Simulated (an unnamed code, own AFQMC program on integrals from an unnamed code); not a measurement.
# TaCH3F2 (singlet): AFQMC on the coupled-cluster ladder as a fragment species, def2-SVP

How near does AFQMC come to the top of the ladder for TaCH3F2 (singlet)?

The runs use the unnamed code, Gaussian basis, and an in-house AFQMC program on its integrals; all values are calculated; def2-SVP, frozen cores.

Plan: CCSD(T) on RHF; PBE (unrestricted); CCSD(T) on RHF; CCSD(T) on RHF; PBE (unrestricted); r2SCAN (unrestricted); r2SCAN (unrestricted); PBE0 (unrestricted); B3LYP (unrestricted); PBE0 (unrestricted); wB97M-V (unrestricted); B3LYP (unrestricted); B2PLYP (unrestricted); wB97M-V (unrestricted); B2PLYP (unrestricted); Phaseless AFQMC, CISD trial on RHF; UHF; CCSD(T) on UHF.

2 further runs of the same task are left out: 2 that didn't finish. Runs told in other sessions of the task aren't counted.

### Step 1. The system

The geometry is a PBE0/def2-SVP stationary point (not a proven minimum). No spin-orbit coupling is included. Elements past krypton take def2 core potentials.

7 atoms, charge 0, spin multiplicity 1.

Atoms are counted from 1 here; the program's logs count them from 0.

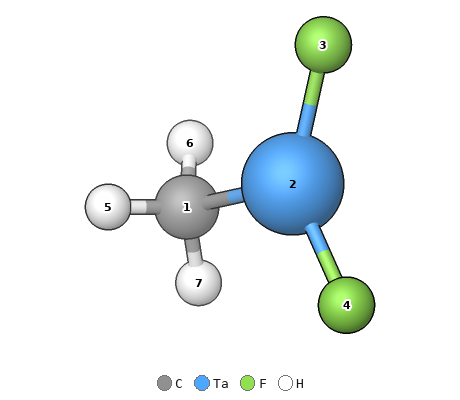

The structure; carbon grey, tantalum blue, fluorine green, hydrogen white; atoms are numbered from 1 in the order of the file.

### Step 2. CCSD(T) on RHF

The input, in.yaml:

```yaml
crystal:
  periodic: [false, false, false]
  atoms:
    - {symbol: C, position_ang: [-0.978621, -0.118332, 0.624561]}
    - {symbol: Ta, position_ang: [0.648794, -0.480849, -0.652284]}
    - {symbol: F, position_ang: [2.152065, -1.197067, 0.169007]}
    - {symbol: F, position_ang: [0.403326, 0.032393, -2.419675]}
    - {symbol: H, position_ang: [-1.564346, -1.062240, 0.617251]}
    - {symbol: H, position_ang: [-0.657076, 0.093492, 1.658525]}
    - {symbol: H, position_ang: [-1.622142, 0.702702, 0.266016]}
basis:
  gaussian: {orbitals: def2-SVP}
magnetization: {spin_polarized: false}
correlation: {method: ccsd_t, electrons: outside_noble_gas, hamiltonian_folder: ham}
```

Started as:

```sh
$ dft run in.yaml --threads 1 --pin off --events-out ev --progress --plain --max-ram 24576MiB --backend cuda --devices 0, --max-vram 18GiB
```

The log of the run, shortened:

```text
Functional definition: HF
  name "HF"
  cite "Fock, Z. Phys. 61, 126 (1930) doi:10.1007/BF01340294"
  parent pbe
[...]
873 factors; integrals over basis functions are off by at most 1.1e-3 eV
[...]
mean field -8021.06084129 eV, -294.7685490470 hartree, gradient 2.0e-6 eV, S^2 0.000000; 3 other end points of the search recorded, 0 dependent functions left out; unrestricted orbitals would lower it
determinant -8021.06084129 eV, -294.7685490470 hartree, with singles and doubles -8039.15667483 eV, -295.4335586638 hartree
determinant -8018.94145282 eV, -294.6906629575 hartree, with singles and doubles -8036.73936353 eV, -295.3447241123 hartree
7 core orbitals not correlated: weight in the atoms' cores, before any rotation towards them, 0.914 or more for the frozen orbitals, at most 0.080 for the correlated occupied ones
reference -8021.06084129 eV, -294.7685490470 hartree; 13, 13 occupied and 69, 69 virtual orbitals, 873 factors
second order -17.51577223 eV of doubles, -0.00000000 eV of singles
cycle   1  -18.10027836 eV  change   -4.4e-3 eV  update   2.6e-3
[...]
cycle   9  -18.10098981 eV  change    1.3e-5 eV  update   3.0e-5
perturbative correction -0.49384599 eV, -0.0181485053 hartree
Total energy: -8039.65567709 eV, -295.4518966586 hartree
```

Wall time 3.7 s (1 × NVIDIA H100 80GB HBM3 with 1 thread of AMD EPYC 7R13 (Zen 3), shared host); peak host memory 2.3 GiB.

From the report: correlation -18.5948 eV; T1 0.022; largest double amplitude 0.08.

This run also writes the integrals to the folder ham.

### Step 3. PBE (unrestricted)

in.yaml, as its differences from that of step 2:

```diff
@@ -12,3 +12,4 @@
   gaussian: {orbitals: def2-SVP}
-magnetization: {spin_polarized: false}
-correlation: {method: ccsd_t, electrons: outside_noble_gas, hamiltonian_folder: ham}
+magnetization: {spin_polarized: true, initial_magnetization: 0}
+hamiltonian: {xc: {name: PBE}}
+output: {orbitals: {seedname: orbitals}}
```

Started as:

```sh
$ dft run in.yaml --threads 1 --pin off --events-out ev --progress --plain --max-ram 8192MiB --backend cpu
```

The log of the run:

```text
Functional definition: PBE
  name "PBE"
  cite "Perdew, Burke & Ernzerhof, Phys. Rev. Lett. 77, 3865 (1996) doi:10.1103/PhysRevLett.77.3865"
  parent pbe
  parameter kappa = 0.804
  parameter beta = 0.06672455060314922
  exchange = pbe_x(kappa = kappa, mu = beta*pi^2/3)
  correlation = pbe_c(beta = beta)
932 factors; their error is unknown
mean field evaluation 1: about -8052.6037 eV, gradient 4.8e1 eV
mean field evaluation 2: about -8001.0810 eV, gradient 1.2e2 eV
mean field evaluation 4: about -8062.0038 eV, gradient 1.2e1 eV
mean field evaluation 8: about -8062.6314 eV, gradient 2.6e-1 eV
mean field evaluation 16: about -8062.5704 eV, gradient 2.1e-4 eV
mean field evaluation 32: about -8060.2400 eV, gradient 7.3e0 eV
mean field -8062.61230715 eV, -296.2955372529 hartree, gradient 1.8e-5 eV, S^2 0.388994; 7 other end points of the search recorded, 0 dependent functions left out
reference -8062.61236213 eV, -296.2955392733 hartree; 20, 20 occupied and 69, 69 virtual orbitals, 932 factors
Total energy: -8062.61236213 eV, -296.2955392733 hartree
```

Run time: 8 s. Hardware: 1 thread of AMD EPYC 7R13 (Zen 3), shared host; peak memory 2.3 GiB.

From the report: ⟨S²⟩ of the determinant 0.389 (pure singlet: 0.00).

### Step 4. CCSD(T) on RHF

in.yaml, as its differences from that of step 3:

```diff
@@ -11,5 +11,4 @@
 basis:
-  gaussian: {orbitals: def2-SVP}
-magnetization: {spin_polarized: true, initial_magnetization: 0}
-hamiltonian: {xc: {name: PBE}}
-output: {orbitals: {seedname: orbitals}}
+  gaussian: {orbitals: def2-TZVPP}
+magnetization: {spin_polarized: false}
+correlation: {method: ccsd_t, electrons: outside_noble_gas}
```

Started as:

```sh
$ dft run in.yaml --threads 1 --pin off --events-out ev --progress --plain --max-ram 24576MiB --backend cuda --devices 0, --max-vram 18GiB
```

The log of the run, shortened:

```text
Functional definition: HF
  name "HF"
  cite "Fock, Z. Phys. 61, 126 (1930) doi:10.1007/BF01340294"
  parent pbe
[...]
1187 factors; integrals over basis functions are off by at most 1.2e-3 eV
[...]
mean field -8029.73990807 eV, -295.0874988682 hartree, gradient 2.9e-6 eV, S^2 0.000000; 4 other end points of the search recorded, 0 dependent functions left out; unrestricted orbitals would lower it
determinant -8029.73990807 eV, -295.0874988682 hartree, with singles and doubles -8052.79740790 eV, -295.9348463582 hartree
determinant -8027.57854417 eV, -295.0080702100 hartree, with singles and doubles -8050.42606896 eV, -295.8477012596 hartree
7 core orbitals not correlated: weight in the atoms' cores, before any rotation towards them, 0.896 or more for the frozen orbitals, at most 0.098 for the correlated occupied ones
reference -8029.73990807 eV, -295.0874988682 hartree; 13, 13 occupied and 171, 171 virtual orbitals, 1187 factors
second order -22.60772721 eV of doubles, -0.00000000 eV of singles
cycle   1  -22.91141989 eV  change    -2.2e0 eV  update   2.8e-2
[...]
cycle  13  -22.96375323 eV  change   -1.2e-5 eV  update   2.1e-5
perturbative correction -0.88642063 eV, -0.0325753574 hartree
Total energy: -8053.59008193 eV, -295.9639765915 hartree
```

Wall time 7 s (1 × NVIDIA H100 80GB HBM3 with 1 thread of AMD EPYC 7R13 (Zen 3), shared host); peak host memory 2.3 GiB.

From the report: correlation -23.8502 eV; T1 0.020; largest double amplitude 0.09.

### Step 5. CCSD(T) on RHF

in.yaml, as its differences from that of step 4:

```diff
@@ -11,3 +11,3 @@
 basis:
-  gaussian: {orbitals: def2-TZVPP}
+  gaussian: {orbitals: "def2-QZVPP.json"}
 magnetization: {spin_polarized: false}
```

Launched as before.

The log of the run, shortened:

```text
Functional definition: HF
  name "HF"
  cite "Fock, Z. Phys. 61, 126 (1930) doi:10.1007/BF01340294"
  parent pbe
[...]
2094 factors; integrals over basis functions are off by at most 1.1e-3 eV
[...]
mean field -8030.07050565 eV, -295.0996481052 hartree, gradient 3.0e-6 eV, S^2 0.000000; 3 other end points of the search recorded, 0 dependent functions left out; unrestricted orbitals would lower it
determinant -8030.07050565 eV, -295.0996481052 hartree, with singles and doubles -8054.99506700 eV, -296.0156088405 hartree
determinant -8027.91019215 eV, -295.0202580484 hartree, with singles and doubles -8052.64347952 eV, -295.9291895947 hartree
7 core orbitals not correlated: weight in the atoms' cores, before any rotation towards them, 0.895 or more for the frozen orbitals, at most 0.099 for the correlated occupied ones
reference -8030.07050565 eV, -295.0996481052 hartree; 13, 13 occupied and 322, 322 virtual orbitals, 2094 factors
second order -24.44818170 eV of doubles, -0.00000000 eV of singles
cycle   1  -24.51732362 eV  change    -2.4e0 eV  update   3.3e-2
[...]
cycle  13  -24.59264910 eV  change   -8.3e-6 eV  update   2.3e-5
perturbative correction -1.00966664 eV, -0.0371045647 hartree
Total energy: -8055.67282139 eV, -296.0405158549 hartree
```

Wall time 14 s (1 × NVIDIA H100 80GB HBM3 with 1 thread of AMD EPYC 7R13 (Zen 3), shared host); peak host memory 2.3 GiB.

From the report: correlation -25.6023 eV; T1 0.019; largest double amplitude 0.07.

### Step 6. PBE (unrestricted)

in.yaml, as its differences from that of step 5:

```diff
@@ -11,4 +11,5 @@
 basis:
-  gaussian: {orbitals: "def2-QZVPP.json"}
-magnetization: {spin_polarized: false}
-correlation: {method: ccsd_t, electrons: outside_noble_gas}
+  gaussian: {orbitals: def2-TZVP}
+magnetization: {spin_polarized: true, initial_magnetization: 0}
+hamiltonian: {xc: {name: PBE}}
+output: {orbitals: {seedname: orbitals}}
```

Launched as before.

The log of the run:

```text
Functional definition: PBE
  name "PBE"
  cite "Perdew, Burke & Ernzerhof, Phys. Rev. Lett. 77, 3865 (1996) doi:10.1103/PhysRevLett.77.3865"
  parent pbe
  parameter kappa = 0.804
  parameter beta = 0.06672455060314922
  exchange = pbe_x(kappa = kappa, mu = beta*pi^2/3)
  correlation = pbe_c(beta = beta)
961 factors; their error is unknown
mean field evaluation 1: about -8058.2153 eV, gradient 5.7e1 eV
mean field evaluation 2: about -7989.2161 eV, gradient 1.4e2 eV
mean field evaluation 4: about -8069.5962 eV, gradient 1.7e1 eV
mean field evaluation 8: about -8070.7347 eV, gradient 1.6e-1 eV
mean field evaluation 16: about -8070.7147 eV, gradient 2.1e-3 eV
mean field evaluation 32: about -8070.7609 eV, gradient 1.4e-5 eV
mean field -8070.76092893 eV, -296.5949935800 hartree, gradient 1.4e-5 eV, S^2 0.408537; 7 other end points of the search recorded, 0 dependent functions left out
reference -8070.76098575 eV, -296.5949956682 hartree; 20, 20 occupied and 131, 131 virtual orbitals, 961 factors
Total energy: -8070.76098575 eV, -296.5949956682 hartree
```

Run time: 4.4 s. Hardware: 1 × NVIDIA H100 80GB HBM3 with 1 thread of AMD EPYC 7R13 (Zen 3), shared host; peak host memory 2.3 GiB.

From the report: ⟨S²⟩ of the determinant 0.409 (pure singlet: 0.00).

### Step 7. r2SCAN (unrestricted)

in.yaml, as its differences from that of step 6:

```diff
@@ -13,3 +13,2 @@
 magnetization: {spin_polarized: true, initial_magnetization: 0}
-hamiltonian: {xc: {name: PBE}}
-output: {orbitals: {seedname: orbitals}}
+hamiltonian: {xc: {name: r2SCAN}}
```

Launched as before.

The log of the run:

```text
Functional definition: r2SCAN
  name "r2SCAN"
  cite "Furness, Kaplan, Ning, Perdew & Sun, J. Phys. Chem. Lett. 11, 8208 (2020) doi:10.1021/acs.jpclett.0c02405"
  cite "Furness, Kaplan, Ning, Perdew & Sun, J. Phys. Chem. Lett. 11, 9248 (2020) doi:10.1021/acs.jpclett.0c03077"
  parent r2scan
  parameter k0 = 0.174
  parameter k1 = 0.065
  parameter a1 = 4.9479
  exchange = r2scan_x(k0 = k0, k1 = k1, a1 = a1)
  correlation = r2scan_c
961 factors; their error is unknown
mean field evaluation 1: about -8063.5024 eV, gradient 5.3e1 eV
mean field evaluation 2: about -8012.9690 eV, gradient 1.2e2 eV
mean field evaluation 4: about -8073.8880 eV, gradient 1.1e1 eV
mean field evaluation 8: about -8074.3862 eV, gradient 2.4e-1 eV
mean field evaluation 16: about -8074.3676 eV, gradient 1.9e-3 eV
mean field evaluation 32: about -8074.5289 eV, gradient 1.2e-2 eV
mean field -8074.52885547 eV, -296.7334623264 hartree, gradient 1.6e-5 eV, S^2 0.634145; 6 other end points of the search recorded, 0 dependent functions left out
reference -8074.52888081 eV, -296.7334632576 hartree; 20, 20 occupied and 131, 131 virtual orbitals, 961 factors
Total energy: -8074.52888081 eV, -296.7334632576 hartree
```

Wall time 7 s (1 × NVIDIA H100 80GB HBM3 with 1 thread of AMD EPYC 7R13 (Zen 3), shared host); peak host memory 2.3 GiB.

From the report: ⟨S²⟩ of the determinant 0.634 (pure singlet: 0.00). The determinant of r2SCAN (⟨S²⟩ 0.63) is far from a pure spin state, so its energy mixes those of several spin states; that is harmless only where they are near-degenerate.

### Step 8. r2SCAN (unrestricted)

in.yaml, as its differences from that of step 7:

```diff
@@ -11,3 +11,3 @@
 basis:
-  gaussian: {orbitals: def2-TZVP}
+  gaussian: {orbitals: def2-SVP}
 magnetization: {spin_polarized: true, initial_magnetization: 0}
```

Started as:

```sh
$ dft run in.yaml --threads 1 --pin off --events-out ev --progress --plain --max-ram 8192MiB --backend cpu
```

The log of the run:

```text
Functional definition: r2SCAN
  name "r2SCAN"
  cite "Furness, Kaplan, Ning, Perdew & Sun, J. Phys. Chem. Lett. 11, 8208 (2020) doi:10.1021/acs.jpclett.0c02405"
  cite "Furness, Kaplan, Ning, Perdew & Sun, J. Phys. Chem. Lett. 11, 9248 (2020) doi:10.1021/acs.jpclett.0c03077"
  parent r2scan
  parameter k0 = 0.174
  parameter k1 = 0.065
  parameter a1 = 4.9479
  exchange = r2scan_x(k0 = k0, k1 = k1, a1 = a1)
  correlation = r2scan_c
932 factors; their error is unknown
mean field evaluation 1: about -8057.4131 eV, gradient 4.6e1 eV
mean field evaluation 2: about -8019.9250 eV, gradient 1.0e2 eV
mean field evaluation 4: about -8065.8409 eV, gradient 8.1e0 eV
mean field evaluation 8: about -8066.0495 eV, gradient 1.9e-1 eV
mean field evaluation 16: about -8066.0497 eV, gradient 8.2e-5 eV
mean field evaluation 32: about -8066.2085 eV, gradient 9.9e-6 eV
mean field -8066.20852569 eV, -296.4276958467 hartree, gradient 1.2e-5 eV, S^2 0.627305; 8 other end points of the search recorded, 0 dependent functions left out
reference -8066.20855287 eV, -296.4276968454 hartree; 20, 20 occupied and 69, 69 virtual orbitals, 932 factors
Total energy: -8066.20855287 eV, -296.4276968454 hartree
```

Run time: 29 s. Hardware: 1 thread of AMD EPYC 7R13 (Zen 3), shared host; peak memory 2.3 GiB.

From the report: ⟨S²⟩ of the determinant 0.627 (pure singlet: 0.00). The determinant of r2SCAN (⟨S²⟩ 0.63) is far from a pure spin state, so its energy mixes those of several spin states; that is harmless only where they are near-degenerate.

### Step 9. PBE0 (unrestricted)

in.yaml, as its differences from that of step 8:

```diff
@@ -11,4 +11,5 @@
 basis:
-  gaussian: {orbitals: def2-SVP}
+  gaussian: {orbitals: def2-TZVP}
 magnetization: {spin_polarized: true, initial_magnetization: 0}
-hamiltonian: {xc: {name: r2SCAN}}
+hamiltonian: {xc: {name: PBE0}}
+output: {orbitals: {seedname: orbitals}}
```

Started as:

```sh
$ dft run in.yaml --threads 1 --pin off --events-out ev --progress --plain --max-ram 24576MiB --backend cuda --devices 0, --max-vram 18GiB
```

The log of the run:

```text
Functional definition: PBE0
  name "PBE0"
  cite "Adamo & Barone, J. Chem. Phys. 110, 6158 (1999) doi:10.1063/1.478522"
  cite "Perdew, Burke & Ernzerhof, Phys. Rev. Lett. 77, 3865 (1996) doi:10.1103/PhysRevLett.77.3865"
  parent pbe
  parameter a = 0.25
  parameter kappa = 0.804
  parameter beta = 0.06672455060314922
  exchange = (1 - a)*pbe_x(kappa = kappa, mu = beta*pi^2/3) + a*exact_x
  correlation = pbe_c(beta = beta)
1032 factors; their error is unknown
mean field evaluation 1: about -8060.1869 eV, gradient 4.9e1 eV
mean field evaluation 2: about -8034.2176 eV, gradient 9.8e1 eV
mean field evaluation 4: about -8069.3218 eV, gradient 6.2e0 eV
mean field evaluation 8: about -8069.4668 eV, gradient 2.1e-1 eV
mean field evaluation 16: about -8069.4867 eV, gradient 2.5e-3 eV
mean field evaluation 32: about -8069.5715 eV, gradient 2.3e-5 eV
mean field -8069.57148562 eV, -296.5512823447 hartree, gradient 2.3e-5 eV, S^2 0.523414; 8 other end points of the search recorded, 0 dependent functions left out
reference -8069.57152823 eV, -296.5512839104 hartree; 20, 20 occupied and 131, 131 virtual orbitals, 1032 factors
Total energy: -8069.57152823 eV, -296.5512839104 hartree
```

It took 7 s on 1 × NVIDIA H100 80GB HBM3 with 1 thread of AMD EPYC 7R13 (Zen 3), shared host; peak host memory 2.3 GiB.

From the report: ⟨S²⟩ of the determinant 0.523 (pure singlet: 0.00). The determinant of PBE0 (⟨S²⟩ 0.52) is far from a pure spin state, so its energy mixes those of several spin states; that is harmless only where they are near-degenerate.

### Step 10. B3LYP (unrestricted)

in.yaml, as its differences from that of step 9:

```diff
@@ -13,3 +13,2 @@
 magnetization: {spin_polarized: true, initial_magnetization: 0}
-hamiltonian: {xc: {name: PBE0}}
-output: {orbitals: {seedname: orbitals}}
+hamiltonian: {xc: {name: B3LYP}}
```

Launched as before.

The log of the run, shortened:

```text
Functional definition: B3LYP
  name "B3LYP"
  cite "Stephens, Devlin, Chabalowski & Frisch, J. Phys. Chem. 98, 11623 (1994) doi:10.1021/j100096a001"
  cite "Becke, Phys. Rev. A 38, 3098 (1988) doi:10.1103/PhysRevA.38.3098"
  cite "Lee, Yang & Parr, Phys. Rev. B 37, 785 (1988) doi:10.1103/PhysRevB.37.785"
  cite "Vosko, Wilk & Nusair, Can. J. Phys. 58, 1200 (1980) doi:10.1139/p80-159"
[...]
998 factors; their error is unknown
[...]
mean field -8077.29047321 eV, -296.8349499063 hartree, gradient 2.7e-5 eV, S^2 0.331889; 7 other end points of the search recorded, 0 dependent functions left out
reference -8077.29075333 eV, -296.8349602005 hartree; 20, 20 occupied and 131, 131 virtual orbitals, 998 factors
Total energy: -8077.29075333 eV, -296.8349602005 hartree
```

Run time: 8 s. Hardware: 1 × NVIDIA H100 80GB HBM3 with 1 thread of AMD EPYC 7R13 (Zen 3), shared host; peak host memory 2.3 GiB.

From the report: ⟨S²⟩ of the determinant 0.332 (pure singlet: 0.00).

### Step 11. PBE0 (unrestricted)

in.yaml, as its differences from that of step 10:

```diff
@@ -11,4 +11,5 @@
 basis:
-  gaussian: {orbitals: def2-TZVP}
+  gaussian: {orbitals: def2-SVP}
 magnetization: {spin_polarized: true, initial_magnetization: 0}
-hamiltonian: {xc: {name: B3LYP}}
+hamiltonian: {xc: {name: PBE0}}
+output: {orbitals: {seedname: orbitals}}
```

Started as:

```sh
$ dft run in.yaml --threads 1 --pin off --events-out ev --progress --plain --max-ram 8192MiB --backend cpu
```

The log of the run, shortened:

```text
Functional definition: PBE0
  name "PBE0"
  cite "Adamo & Barone, J. Chem. Phys. 110, 6158 (1999) doi:10.1063/1.478522"
  cite "Perdew, Burke & Ernzerhof, Phys. Rev. Lett. 77, 3865 (1996) doi:10.1103/PhysRevLett.77.3865"
  parent pbe
[...]
873 factors; integrals over basis functions are off by at most 1.1e-3 eV
[...]
mean field -8061.40362993 eV, -296.2511191841 hartree, gradient 2.7e-5 eV, S^2 0.518222; 8 other end points of the search recorded, 0 dependent functions left out
reference -8061.40367230 eV, -296.2511207415 hartree; 20, 20 occupied and 69, 69 virtual orbitals, 873 factors
Total energy: -8061.40367230 eV, -296.2511207415 hartree
```

Run time: 15 s. Hardware: 1 thread of AMD EPYC 7R13 (Zen 3), shared host; peak memory 2.3 GiB.

From the report: ⟨S²⟩ of the determinant 0.518 (pure singlet: 0.00). The determinant of PBE0 (⟨S²⟩ 0.52) is far from a pure spin state, so its energy mixes those of several spin states; that is harmless only where they are near-degenerate.

### Step 12. wB97M-V (unrestricted)

in.yaml, as its differences from that of step 11:

```diff
@@ -11,5 +11,5 @@
 basis:
-  gaussian: {orbitals: def2-SVP}
+  gaussian: {orbitals: def2-TZVP}
 magnetization: {spin_polarized: true, initial_magnetization: 0}
-hamiltonian: {xc: {name: PBE0}}
+hamiltonian: {xc: {name: wB97M-V}}
 output: {orbitals: {seedname: orbitals}}
```

Started as:

```sh
$ dft run in.yaml --threads 1 --pin off --events-out ev --progress --plain --max-ram 24576MiB --backend cuda --devices 0, --max-vram 18GiB
```

The log of the run, shortened:

```text
Functional definition: wB97M-V
  name "wB97M-V"
  cite "Mardirossian & Head-Gordon, J. Chem. Phys. 144, 214110 (2016) doi:10.1063/1.4952647"
  cite "Becke, J. Chem. Phys. 107, 8554 (1997) doi:10.1063/1.475007"
  cite "Vydrov & Van Voorhis, J. Chem. Phys. 133, 244103 (2010) doi:10.1063/1.3521275"
  # Of w^i u^j: cxij and so on, Table III.
[...]
  gx(w, u) = 1 - cx + cx01*u + cx10*w
  gss(w, u) = css00 + css04*u^4 + css10*w + css20*w^2 + css43*w^4*u^3
  gos(w, u) = cos00 + cos10*w + (cos20 + cos21*u)*w^2 + (cos60 + cos61*u)*w^6
[...]
      + integral(e_c_pw_mod_opposite_spin*gos(b97_w_opposite, b97_u_opposite)) + vv10(b, c)
970 factors; their error is unknown
236 factors; integrals over basis functions are off by at most 9.4e-6 eV
[...]
mean field -8072.13680551 eV, -296.6455561115 hartree, gradient 6.3e-6 eV, S^2 0.157774; 7 other end points of the search recorded, 0 dependent functions left out
reference -8072.13687152 eV, -296.6455585376 hartree; 20, 20 occupied and 131, 131 virtual orbitals, 970 factors
Total energy: -8072.13687152 eV, -296.6455585376 hartree
```

It took 9.5 s on 1 × NVIDIA H100 80GB HBM3 with 1 thread of AMD EPYC 7R13 (Zen 3), shared host; peak host memory 2.3 GiB.

From the report: ⟨S²⟩ of the determinant 0.158 (pure singlet: 0.00).

### Step 13. B3LYP (unrestricted)

in.yaml, as its differences from that of step 12:

```diff
@@ -11,5 +11,4 @@
 basis:
-  gaussian: {orbitals: def2-TZVP}
+  gaussian: {orbitals: def2-SVP}
 magnetization: {spin_polarized: true, initial_magnetization: 0}
-hamiltonian: {xc: {name: wB97M-V}}
-output: {orbitals: {seedname: orbitals}}
+hamiltonian: {xc: {name: B3LYP}}
```

Started as:

```sh
$ dft run in.yaml --threads 1 --pin off --events-out ev --progress --plain --max-ram 8192MiB --backend cpu
```

The log of the run, shortened:

```text
Functional definition: B3LYP
  name "B3LYP"
  cite "Stephens, Devlin, Chabalowski & Frisch, J. Phys. Chem. 98, 11623 (1994) doi:10.1021/j100096a001"
  cite "Becke, Phys. Rev. A 38, 3098 (1988) doi:10.1103/PhysRevA.38.3098"
  cite "Lee, Yang & Parr, Phys. Rev. B 37, 785 (1988) doi:10.1103/PhysRevB.37.785"
  cite "Vosko, Wilk & Nusair, Can. J. Phys. 58, 1200 (1980) doi:10.1139/p80-159"
[...]
873 factors; integrals over basis functions are off by at most 1.1e-3 eV
[...]
mean field -8069.03010106 eV, -296.5313868287 hartree, gradient 2.3e-5 eV, S^2 0.320954; 7 other end points of the search recorded, 0 dependent functions left out
reference -8069.03037257 eV, -296.5313968066 hartree; 20, 20 occupied and 69, 69 virtual orbitals, 873 factors
Total energy: -8069.03037257 eV, -296.5313968066 hartree
```

Wall time 13 s (1 thread of AMD EPYC 7R13 (Zen 3), shared host); peak memory 2.3 GiB.

From the report: ⟨S²⟩ of the determinant 0.321 (pure singlet: 0.00).

(Continued in part 2 of 2.)
